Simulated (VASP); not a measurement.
# Density of states of LaBiS₂O

LaBiS₂O (space group P4/nmm, No. 129), a = 4.041 Å and c = 14.126 Å. Calculated in VASP with the r²SCAN functional (8 × 8 × 3 k-points). The cell was relaxed with r²SCAN. Zero is the top of the valence band.

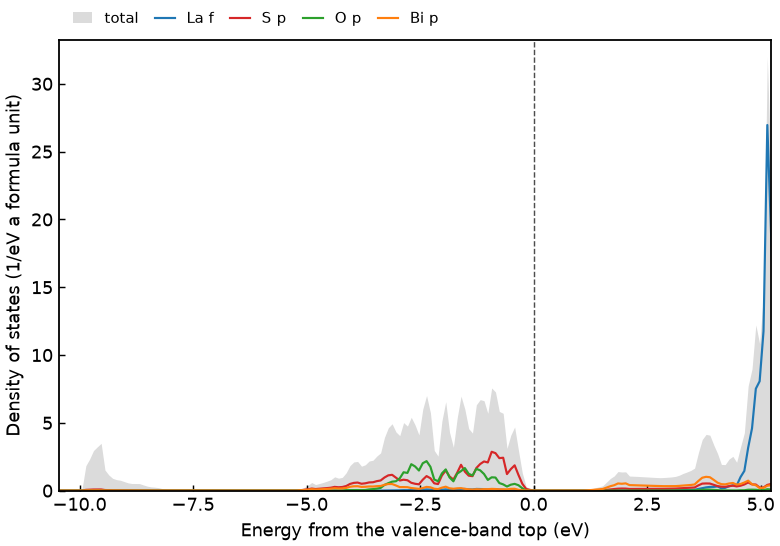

## Read from the plot

1. How wide is the gap?
2. Which orbitals make up the uppermost eV of the valence band?
3. What makes up the first eV above the gap?

## Answers

1. 1.12 eV.
2. Mainly S p (about 40 %).
3. Mainly Bi p (about 35 %).

Gaps from r²SCAN tend to be too small. Shares are parts of the total, and like the curves by orbital they count only what lies inside spheres round the atoms. No spin–orbit coupling is included, which for Bi changes the states noticeably.

Run time: 11 min on 8 MPI ranks of AMD EPYC 7R43 (Zen 3), shared host (VASP, SCF and DOS, r2SCAN, LaBiS2O, 10 atoms, k-mesh 8×8×3, cutoff 520 eV).
